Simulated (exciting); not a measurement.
# The Zn K absorption edge of ZnGeO₃ from the Bethe–Salpeter equation

ZnGeO₃ (space group R3̄, No. 148), with a = 5.045 Å and c = 14.083 Å. The absorbing Zn atom has six O at 2.02 to 2.34 Å as nearest neighbours. The Zn K edge comes from the Bethe–Salpeter equation on LDA bands in exciting, an all-electron program, with 36 empty bands on 3 × 3 × 3 k-points and a Lorentzian half width of 0.83 eV. One curve leaves out the interaction between the excited electron and the core hole.

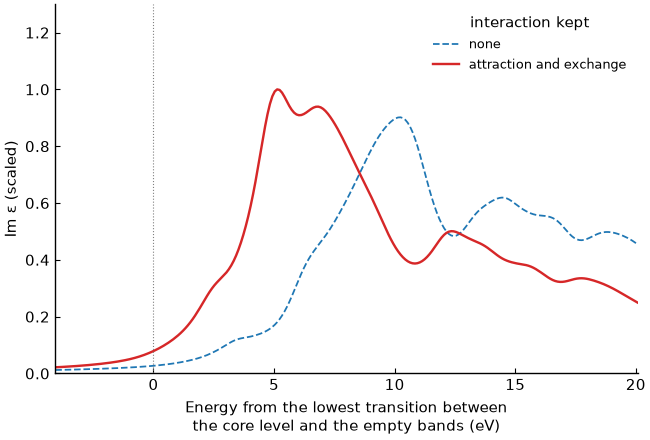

In the range drawn the curve without any interaction is highest at 10.2 eV, the one with the full interaction at 5.2 and 6.8 eV. Of the absorption drawn, the part below 3 eV rises from 2 to 7 %. The first bright line lies 2.3 eV above the plot's zero. On 27 k-points such energies aren't converged. With 27 k-points the small features at higher energy aren't all real. The run says nothing on whether this crystal structure is the stable one.

Unless a measurement is named, the values are calculated.

Measured cost of this study's runs, whether or not they are used above (exciting, LDA, LAPW, ZnGeO3, 10 atoms, k-mesh 3×3×3), on shared hosts:

| run | empty bands | hardware | runs | wall time |
| --- | --- | --- | --- | --- |
| SCF | – | 2 MPI ranks of Arm Neoverse V1 | 2 | 2.9 to 3 min each |
| core-level BSE | 36 | 2 MPI ranks of Arm Neoverse V1 | 1 | 31 min |
| independent-particle core spectrum, from stored matrix elements | 36 | 2 threads of Arm Neoverse V1 | 1 | 3 s |

Each time is that of one step. Some steps read the files of earlier runs, which need not all be listed here.
